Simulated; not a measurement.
**AlBH6OSSi: one molecule under many settings**

Aim: run AlBH6OSSi under a spread of inputs, and see what each costs and gives.

Method: the settings change from run to run; program: unnamed code, Gaussian basis.

### Step 1. The relaxed structure

The geometry comes from an earlier relaxation with PBE0-D4 in a triple-zeta def2 set; it is a stationary point, not always the lowest conformer.

11 atoms, charge 0, spin multiplicity 1.

Atoms are counted from 1 here; the program's logs count them from 0.

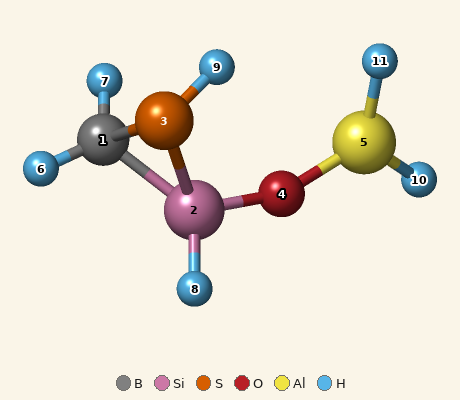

The geometry (boron grey, silicon pink, sulfur orange, oxygen red, aluminium yellow, hydrogen blue); atoms are numbered from 1 in the order of the file.

### Step 2. r2SCAN/def2-mTZVP

Set apart from the defaults: high accuracy.

Input file in.yaml:

```yaml
crystal:
  periodic: [false, false, false]
  atoms:
    - {symbol: B, position_ang: [-0.189937, 1.170127, 1.650248]}
    - {symbol: Si, position_ang: [-1.070598, 0.280392, 0.175335]}
    - {symbol: S, position_ang: [-0.126986, -0.884903, 1.909989]}
    - {symbol: O, position_ang: [-0.398963, -0.109658, -1.242852]}
    - {symbol: Al, position_ang: [0.780235, -0.651541, -2.329004]}
    - {symbol: H, position_ang: [-0.920179, 1.570677, 2.511233]}
    - {symbol: H, position_ang: [0.917846, 1.607149, 1.543819]}
    - {symbol: H, position_ang: [-2.491655, -0.144069, 0.163631]}
    - {symbol: H, position_ang: [1.000651, -1.112293, 1.214194]}
    - {symbol: H, position_ang: [0.617392, -0.249259, -3.842780]}
    - {symbol: H, position_ang: [1.947492, -1.533723, -1.733313]}
basis:
  gaussian: {orbitals: def2-mTZVP}
hamiltonian: {xc: {name: r2SCAN}}
accuracy: high
output: {forces: true}
```

The run is started by

```sh
$ dft run in.yaml --threads 4 --pin off --events-out ev --progress --plain --max-ram 10444MiB
```

Standard output, shortened:

```text
Functional definition: r2SCAN
  name "r2SCAN"
  cite "Furness, Kaplan, Ning, Perdew & Sun, J. Phys. Chem. Lett. 11, 8208 (2020) doi:10.1021/acs.jpclett.0c02405"
  cite "Furness, Kaplan, Ning, Perdew & Sun, J. Phys. Chem. Lett. 11, 9248 (2020) doi:10.1021/acs.jpclett.0c03077"
  parent r2scan
[...]
2606 factors; integrals over basis functions are off by at most 7.2e-9 eV
[...]
mean field -28130.74723089 eV, -1033.7858930299 hartree, gradient 3.1e-8 eV, S^2 0.000000; 0 other end points of the search recorded, 0 dependent functions left out
[...]
reference -28130.74723204 eV, -1033.7858930723 hartree; 31, 31 occupied and 96, 96 virtual orbitals, 2606 factors
Total energy: -28130.74723204 eV, -1033.7858930723 hartree
Atom 0 at    -0.189937     1.170127     1.650248 Å, force     0.026729     0.131569     0.057938 eV/Å
Atom 1 at    -1.070598     0.280392     0.175335 Å, force    -0.285394     0.205289     0.173402 eV/Å
Atom 2 at    -0.126986    -0.884903     1.909989 Å, force    -0.167351    -0.208013     0.276726 eV/Å
Atom 3 at    -0.398963    -0.109658    -1.242852 Å, force     0.040423    -0.034054    -0.194528 eV/Å
Atom 4 at     0.780235    -0.651541    -2.329004 Å, force     0.129206    -0.060988    -0.147231 eV/Å
Atom 5 at    -0.920179     1.570677     2.511233 Å, force     0.038656     0.031044    -0.033753 eV/Å
Atom 6 at     0.917846     1.607149     1.543819 Å, force    -0.032714     0.007861     0.008375 eV/Å
Atom 7 at    -2.491655    -0.144069     0.163631 Å, force    -0.038980    -0.016667     0.000228 eV/Å
Atom 8 at     1.000651    -1.112293     1.214194 Å, force     0.266447    -0.043809    -0.133837 eV/Å
Atom 9 at     0.617392    -0.249259    -3.842780 Å, force    -0.004065     0.009406    -0.026152 eV/Å
Atom 10 at     1.947492    -1.533723    -1.733313 Å, force     0.027043    -0.021637     0.018833 eV/Å
Dipole moment:     0.116362    -0.274327    -0.486404 e Å
```

It took 9.5 s on 4 threads of Arm Neoverse V1, shared host; peak memory 0.5 GiB.

Largest force 0.392 eV/Å, dipole 2.74 D.

### Step 3. PBE-QIDH/6-31++G**

This run has atoms shaken by 0.15 Å, the search for lower states set to light.

Input file in.yaml:

```yaml
crystal:
  periodic: [false, false, false]
  atoms:
    - {symbol: B, position_ang: [-0.336432, 1.220462, 1.530813]}
    - {symbol: Si, position_ang: [-1.018630, 0.317402, 0.200563]}
    - {symbol: S, position_ang: [-0.072885, -1.011544, 1.743042]}
    - {symbol: O, position_ang: [-0.346168, 0.009966, -1.101717]}
    - {symbol: Al, position_ang: [0.721758, -0.585505, -2.302152]}
    - {symbol: H, position_ang: [-0.794536, 1.547673, 2.583950]}
    - {symbol: H, position_ang: [0.750140, 1.844164, 1.474562]}
    - {symbol: H, position_ang: [-2.277157, -0.258043, 0.053137]}
    - {symbol: H, position_ang: [0.958113, -1.113426, 1.163140]}
    - {symbol: H, position_ang: [0.646194, -0.248128, -4.052967]}
    - {symbol: H, position_ang: [2.170841, -1.615109, -1.852490]}
basis:
  gaussian: {orbitals: "6-31++G**"}
hamiltonian: {xc: {name: PBE-QIDH}}
scf: {lower_state_search: light}
```

Same command.

Standard output, shortened:

```text
Functional definition: PBE-QIDH
  name "PBE-QIDH"
  cite "Brémond, Sancho-García, Pérez-Jiménez & Adamo, J. Chem. Phys. 141, 031101 (2014) doi:10.1063/1.4890314"
  cite "Perdew, Burke & Ernzerhof, Phys. Rev. Lett. 77, 3865 (1996) doi:10.1103/PhysRevLett.77.3865"
[...]
1231 factors; integrals over basis functions are off by at most 1.5e-3 eV
[...]
mean field -28101.41380208 eV, -1032.7079094039 hartree, gradient 4.8e-6 eV, S^2 0.000000; 0 other end points of the search recorded, 0 dependent functions left out
17 core orbitals not correlated: weight in the atoms' cores, before any rotation towards them, 1.000 or more for the frozen orbitals, at most 0.000 for the correlated occupied ones
reference -28101.41383638 eV, -1032.7079106644 hartree; 14, 14 occupied and 112, 112 virtual orbitals, 1231 factors
second order -17.34758850 eV of doubles, -0.00000000 eV of singles
Total energy: -28107.19636588 eV, -1032.9204147040 hartree
```

It took 3 s on 4 threads of Arm Neoverse V1, shared host; peak memory 0.32 GiB.

### Step 4. PBE0-DH/6-31++G**

Options: charge +1, multiplicity 2, atoms shaken by 0.15 Å.

Input file in.yaml:

```yaml
crystal:
  periodic: [false, false, false]
  atoms:
    - {symbol: B, position_ang: [-0.187997, 1.129751, 1.866682]}
    - {symbol: Si, position_ang: [-0.731374, 0.316290, 0.120136]}
    - {symbol: S, position_ang: [-0.052717, -0.886653, 1.786809]}
    - {symbol: O, position_ang: [-0.341923, -0.182944, -1.288115]}
    - {symbol: Al, position_ang: [0.679949, -0.826528, -2.147196]}
    - {symbol: H, position_ang: [-1.207729, 1.467717, 2.720084]}
    - {symbol: H, position_ang: [0.870265, 1.531939, 1.638161]}
    - {symbol: H, position_ang: [-2.510319, 0.356824, 0.201270]}
    - {symbol: H, position_ang: [0.760702, -0.907216, 1.202423]}
    - {symbol: H, position_ang: [0.675322, -0.130363, -3.758764]}
    - {symbol: H, position_ang: [1.985770, -1.363910, -1.771252]}
basis:
  gaussian: {orbitals: "6-31++G**"}
total_charge: 1
magnetization: {spin_polarized: true, initial_magnetization: 1}
hamiltonian: {xc: {name: PBE0-DH}}
```

Launched as before.

Standard output, shortened:

```text
Functional definition: PBE0-DH
  name "PBE0-DH"
  cite "Brémond & Adamo, J. Chem. Phys. 135, 024106 (2011) doi:10.1063/1.3604569"
  cite "Perdew, Burke & Ernzerhof, Phys. Rev. Lett. 77, 3865 (1996) doi:10.1103/PhysRevLett.77.3865"
[...]
1231 factors; integrals over basis functions are off by at most 1.3e-3 eV
[...]
mean field -28098.63370322 eV, -1032.6057426554 hartree, gradient 4.0e-6 eV, S^2 0.762175; 1 other end points of the search recorded, 0 dependent functions left out
17 core orbitals not correlated: weight in the atoms' cores, before any rotation towards them, 0.999 or more for the frozen orbitals, at most 0.000 for the correlated occupied ones
reference -28098.63375702 eV, -1032.6057446325 hartree; 14, 13 occupied and 112, 113 virtual orbitals, 1231 factors
second order -18.55327110 eV of doubles, -0.00000000 eV of singles
Total energy: -28100.95291591 eV, -1032.6909721497 hartree
```

It took 8.5 s on 4 threads of Arm Neoverse V1, shared host; peak memory 0.67 GiB.

⟨S²⟩ 0.762.

### Step 5. B97M-V/6-31G*

Set apart from the defaults: multiplicity 3, relativity set to none.

Input file in.yaml:

```yaml
crystal:
  periodic: [false, false, false]
  atoms:
    - {symbol: B, position_ang: [-0.189937, 1.170127, 1.650248]}
    - {symbol: Si, position_ang: [-1.070598, 0.280392, 0.175335]}
    - {symbol: S, position_ang: [-0.126986, -0.884903, 1.909989]}
    - {symbol: O, position_ang: [-0.398963, -0.109658, -1.242852]}
    - {symbol: Al, position_ang: [0.780235, -0.651541, -2.329004]}
    - {symbol: H, position_ang: [-0.920179, 1.570677, 2.511233]}
    - {symbol: H, position_ang: [0.917846, 1.607149, 1.543819]}
    - {symbol: H, position_ang: [-2.491655, -0.144069, 0.163631]}
    - {symbol: H, position_ang: [1.000651, -1.112293, 1.214194]}
    - {symbol: H, position_ang: [0.617392, -0.249259, -3.842780]}
    - {symbol: H, position_ang: [1.947492, -1.533723, -1.733313]}
basis:
  gaussian: {orbitals: "6-31G*"}
magnetization: {spin_polarized: true, initial_magnetization: 2}
hamiltonian: {xc: {name: B97M-V}, pseudopotentials: {relativity: none}}
```

Same command.

Standard output, shortened:

```text
Functional definition: B97M-V
  name "B97M-V"
  cite "Mardirossian & Head-Gordon, J. Chem. Phys. 142, 074111 (2015) doi:10.1063/1.4907719"
  cite "Becke, J. Chem. Phys. 107, 8554 (1997) doi:10.1063/1.475007"
  cite "Vydrov & Van Voorhis, J. Chem. Phys. 133, 244103 (2010) doi:10.1063/1.3521275"
  # Of w^i u^j: cxij and so on, Table III.
[...]
  gx(w, u) = cx00 + cx01*u + cx02*u^2 + (cx10 + cx11*u)*w
  gss(w, u) = css00 + css02*u^2 + css10*w + (css32*w^3 + css42*w^4)*u^2
  gos(w, u) = cos00 + cos01*u + cos03*u^3 + cos10*w + cos32*w^3*u^2
[...]
      + integral(e_c_pw_mod_opposite_spin*gos(b97_w_opposite, b97_u_opposite)) + vv10(b, c)
1168 factors; their error is unknown
[...]
mean field -28120.60639917 eV, -1033.4132243377 hartree, gradient 1.5e-5 eV, S^2 2.006185; 6 other end points of the search recorded, 0 dependent functions left out
reference -28120.60647417 eV, -1033.4132270941 hartree; 32, 30 occupied and 67, 69 virtual orbitals, 1168 factors
Total energy: -28120.60647417 eV, -1033.4132270941 hartree
```

It took 25 s on 4 threads of Arm Neoverse V1, shared host; peak memory 0.47 GiB.

⟨S²⟩ 2.006.

### Step 6. SPW92/def2-SVPD

This run has charge -1, multiplicity 2, restricted open-shell orbitals, density fitting with cc-pVTZ-jkfit.

Edit in.yaml of step 5 so:

```diff
@@ -15,4 +15,5 @@
 basis:
-  gaussian: {orbitals: "6-31G*"}
-magnetization: {spin_polarized: true, initial_magnetization: 2}
-hamiltonian: {xc: {name: B97M-V}, pseudopotentials: {relativity: none}}
+  gaussian: {orbitals: def2-SVPD, fitting: {mean_field: cc-pVTZ-jkfit}}
+total_charge: -1
+magnetization: {spin_polarized: false, initial_magnetization: 1}
+hamiltonian: {xc: {name: SPW92}}
```

The command is unchanged.

Standard output:

```text
Functional definition: SPW92
  name "SPW92"
  cite "Dirac, Proc. Camb. Phil. Soc. 26, 376 (1930) doi:10.1017/S0305004100016108"
  cite "Slater, Phys. Rev. 81, 385 (1951) doi:10.1103/PhysRev.81.385"
  cite "Perdew & Wang, Phys. Rev. B 45, 13244 (1992) doi:10.1103/PhysRevB.45.13244"
  exchange = slater_x
  correlation = pw_c
701 factors; integrals over basis functions are off by at most 1.7e-1 eV
mean field evaluation 1: about -27995.6250 eV, gradient 5.0e1 eV
mean field evaluation 2: about -27995.6246 eV, gradient 5.0e1 eV
mean field evaluation 4: about -27999.5507 eV, gradient 3.0e1 eV
mean field evaluation 8: about -28001.1929 eV, gradient 1.0e1 eV
mean field evaluation 16: about -28002.5469 eV, gradient 4.0e-1 eV
mean field evaluation 32: about -28002.4642 eV, gradient 7.8e-1 eV
mean field evaluation 64: about -27993.8425 eV, gradient 5.2e1 eV
mean field -28002.55000455 eV, -1029.0747318572 hartree, gradient 1.7e-5 eV, S^2 0.750000; 10 other end points of the search recorded, 0 dependent functions left out
reference -28002.55006491 eV, -1029.0747340752 hartree; 32, 31 occupied and 134, 135 virtual orbitals, 701 factors
Total energy: -28002.55006491 eV, -1029.0747340752 hartree
```

Wall time 5.5 s (4 threads of Arm Neoverse V1, shared host); peak memory 0.33 GiB.

[end of part 1 of 2]
